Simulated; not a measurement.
Single-point calculation of SiN2H4Cl (charge −2)

System: SiN2H4Cl, charge −2, multiplicity 2.
Method: UHF, rpa/6-31++G**.

Some settings of this run were made unusual or wrong on purpose. The geometry comes from this level: PBE0-D4/def2-TZVP.

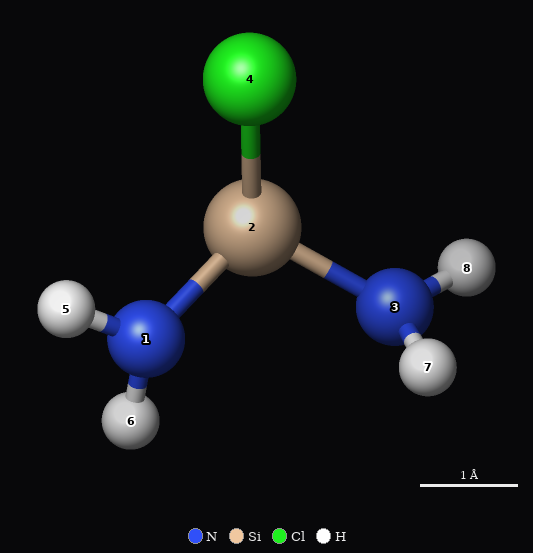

Fig. 1: The input geometry (ball-and-stick view, seen at a tilt; atoms are numbered from 1 in the order of the input).

## Outcome

- outcome: converged
- total energy: −23408.6127 eV
- mean-field energy: −23389.7045 eV
- ⟨S²⟩: 1.621
- SCF solution under orbital rotations: stable
- hardware: 4 threads of INTEL XEON PLATINUM @ 2.10GHz, 23 GiB of memory available, shared host
- wall time: 18 s (CPU time 62 s)
- peak memory: 0.68 GiB

A setting was made wrong on purpose: charge. The run converged all the same; its numbers are those of the faulty input and shouldn't be used. ⟨S²⟩ is 1.62 against 0.75 for a pure state: the solution is spin-contaminated.

## Input
```yaml
crystal:
  periodic: [false, false, false]
  atoms:
    - {symbol: N, position_ang: [-0.420041, 1.280459, -0.237477]}
    - {symbol: Si, position_ang: [-0.619286, -0.407425, -0.036979]}
    - {symbol: N, position_ang: [0.759000, -0.946219, 0.807121]}
    - {symbol: Cl, position_ang: [-0.872622, -1.122063, -1.981516]}
    - {symbol: H, position_ang: [-0.936364, 1.763173, -0.955223]}
    - {symbol: H, position_ang: [-0.280403, 1.856141, 0.578251]}
    - {symbol: H, position_ang: [1.678284, -0.618601, 0.548011]}
    - {symbol: H, position_ang: [0.783531, -1.862667, 1.221812]}
basis:
  gaussian: {orbitals: "6-31++G**"}
total_charge: -2
magnetization: {spin_polarized: true, initial_magnetization: 1}
hamiltonian: {xc: {name: HF}}
correlation: {method: rpa, electrons: all}
accuracy: high
```

Launched with:
```bash
dft run in.yaml --threads 4 --pin off --events-out ev --progress --plain --max-ram 10444MiB
```

## Log
```
Functional definition: HF
  name "HF"
  cite "Fock, Z. Phys. 61, 126 (1930) doi:10.1007/BF01340294"
  parent pbe
  exchange = exact_x
  correlation = 0
2271 factors; integrals over basis functions are off by at most 4.0e-9 eV
mean field evaluation 1: about -23383.3183 eV, gradient 2.4e1 eV
mean field evaluation 2: about -23383.6220 eV, gradient 2.4e1 eV
mean field evaluation 4: about -23389.0228 eV, gradient 2.6e0 eV
mean field evaluation 8: about -23389.2939 eV, gradient 6.0e-1 eV
mean field evaluation 16: about -23389.6339 eV, gradient 3.3e-1 eV
mean field evaluation 32: about -23389.7045 eV, gradient 3.0e-7 eV
mean field evaluation 64: about -23375.6974 eV, gradient 4.6e1 eV
mean field evaluation 96: about -23389.1659 eV, gradient 1.2e0 eV
mean field evaluation 128: about -23389.7027 eV, gradient 2.2e-1 eV
mean field evaluation 160: about -23389.6324 eV, gradient 6.7e-7 eV
mean field evaluation 192: about -23387.0310 eV, gradient 6.1e0 eV
mean field evaluation 224: about -23388.8355 eV, gradient 2.6e0 eV
mean field evaluation 256: about -23389.5839 eV, gradient 2.2e-1 eV
mean field -23389.70450504 eV, -859.5557864489 hartree, gradient 6.6e-8 eV, S^2 1.621004; 15 other end points of the search recorded, 0 dependent functions left out
reference -23389.70450504 eV, -859.5557864489 hartree; 26, 25 occupied and 82, 83 virtual orbitals, 2271 factors
Total energy: -23408.61268150 eV, -860.2506491176 hartree
```

Hardware used: 4 threads of Intel Xeon Platinum 8581C. The machine was shared, and the program was a development build.
